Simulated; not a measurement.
CoSi2HgF2 (interface cell)

Input file:

```
crystal:
  lattice:
    - [3.7565103798, 0.0, 0.0]
    - [-1.8782551899, 3.2532334184, 0.0]
    - [11.26943688, 6.5064124163, 19.5766424152]
  atoms:
    - { symbol: Si, position: [0.8978382897, 0.9489191448, 0.0255406412] }
    - { symbol: Co, position: [0.4078308872, 0.2039154436, 0.0647094861] }
    - { symbol: Si, position: [0.9178234847, 0.4589117424, 0.103878331] }
    - { symbol: Si, position: [0.9378086798, 0.9689043399, 0.1822160208] }
    - { symbol: Co, position: [0.4478012773, 0.2239006387, 0.2213848657] }
    - { symbol: Si, position: [0.9577938749, 0.4788969374, 0.2605537106] }
    - { symbol: Si, position: [0.9777790699, 0.988889535, 0.3388914004] }
    - { symbol: Co, position: [0.4877716675, 0.2438858337, 0.3780602453] }
    - { symbol: Si, position: [0.997764265, 0.4988821325, 0.4172290902] }
    - { symbol: F, position: [1.0018353533, 1.0009176767, 0.4995449552] }
    - { symbol: Hg, position: [0.4877716675, 0.2438858337, 0.5447269119] }
    - { symbol: F, position: [0.9737079816, 0.4868539908, 0.5899088686] }
    - { symbol: F, position: [0.9618649632, 0.9809324816, 0.676202909] }
    - { symbol: Hg, position: [0.4478012773, 0.2239006387, 0.7213848657] }
    - { symbol: F, position: [0.9337375914, 0.4668687957, 0.7665668224] }
    - { symbol: F, position: [0.9218945731, 0.9609472865, 0.8528608627] }
    - { symbol: Hg, position: [0.4078308872, 0.2039154436, 0.8980428194] }
    - { symbol: F, position: [0.8937672013, 0.4468836007, 0.9432247761] }
basis:
  ecutwfc: 420
kpoints:
  mp_grid: { grid: [9, 9, 2] }
hamiltonian:
  xc: pbesol
scf:
  occupations: { method: gaussian, width: 0.1 }
output:
  forces: true
  stress: true
  eigenvalues: true
  populations: true
  write_density: true
  write_potential: true
  elf: true
  volumetric_format: npy
relax:
  adjacent_minimum: "off"
  f_tol: 0.02
  max_steps: 70
  cell: { fix: [a, b, gamma], stress_tol: 0.15 }
```

Command:

```sh
dft run input.yaml --threads 4 --pin off --max-ram 10240MiB --backend cpu --events-out ev --progress --plain --runs-dir out
```

The fields are those of the run's last geometry, not of the input's.

Computed pressure about 4 GPa in this cell; computed without spin polarisation.

All numbers below come from DFT PBEsol, scalar-relativistic, plane waves, PAW.

**What will maps of the valence pseudo-density and electron localisation function show?**

Co–F (2.11 Å): the density is about 0.39 e/Å³ at the midpoint; the ELF peaks at about 0.80 in the valence shell of F, 0.6 Å from its nucleus, and is about 0.10 at the midpoint: no shared electron pair shows on this line.
Co–Si (2.25 Å): ρ is about 0.55 e/Å³ halfway; the ELF peaks at about 0.75 in the valence shell of Si, 0.8 Å from its nucleus, and is about 0.50 at the midpoint.
Hg–F (2.35 Å): the density is about 0.4 e/Å³ at the midpoint, with its minimum of 0.36 e/Å³ about 1.3 Å from Hg; the ELF is about 0.10 at the midpoint; no shared electron pair shows on this line.

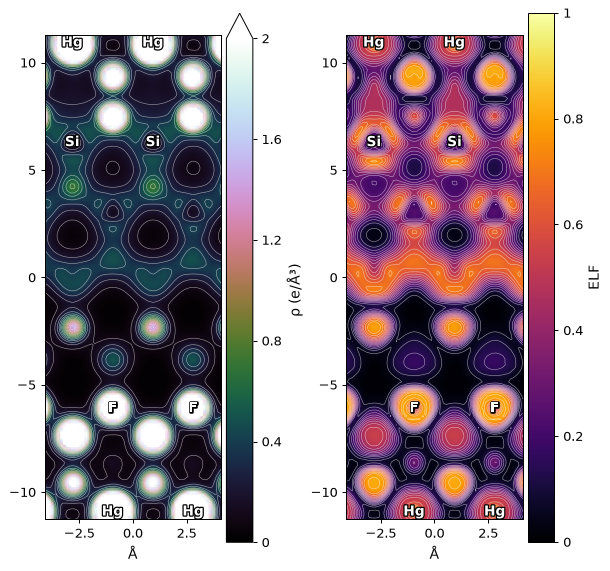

Computed valence pseudo-density and electron localisation function on the (011̄) plane of the calculation cell, in this order. Atoms just off the plane (Si, 0.3 Å away, Co, 0.5 Å away, F, 0.4 Å away and Hg, 0.6 Å away) can leave unmarked features too.

The density is the valence pseudo-density of a PAW calculation; it isn't the true density close to the nuclei.

Cost: the PBEsol cell relaxation behind this (18 atoms in its input) took 58 s of wall time on 4 threads of AMD EPYC 9R45 (Zen 5), with a peak memory of 1.6 GiB. The host was shared, so the time is rough. The program was a development build.
